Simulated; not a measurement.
# Atoms in NaMgF₃

NaMgF₃ in the cubic space group Pm3̄m, a = 3.908 Å. The picture shows the structure after relaxing cell and atoms with PBEsol.

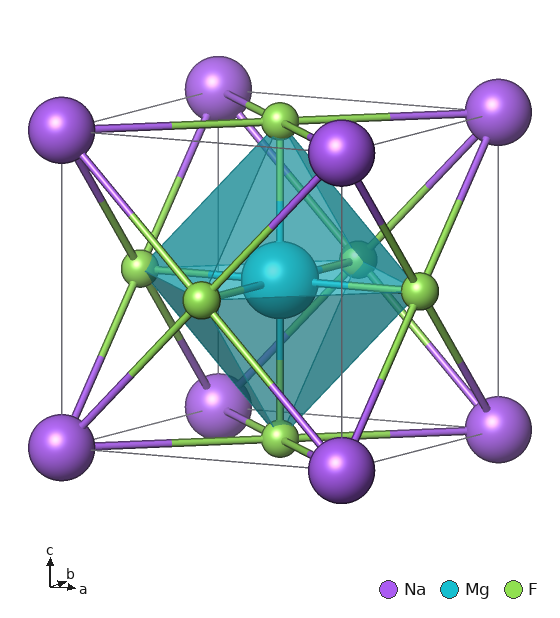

The Mg atoms sit inside the shaded polyhedra. Thin lines mark the conventional cell.

Each Na has twelve F neighbours, 2.76 Å away, at the corners of a regular cuboctahedron. Around each Mg lie six F, at the corners of a regular octahedron, 1.95 Å away. The NaF₁₂ cuboctahedra share faces and corners with one another. The MgF₆ octahedra share corners with one another. Each F is bound to two Mg and four Na. Taken together, the bonds run through the whole crystal in three dimensions.

The conventional cell holds 1 formula unit in 59.7 Å³, which makes a density of 2.90 g/cm³.

Measured cost: 3 s on 4 threads of Intel Xeon Platinum 8488C (Sapphire Rapids), shared host (cell relaxation, PBEsol, NaMgF3, 5 atoms, k-mesh 8×8×8, cutoff 420 eV).
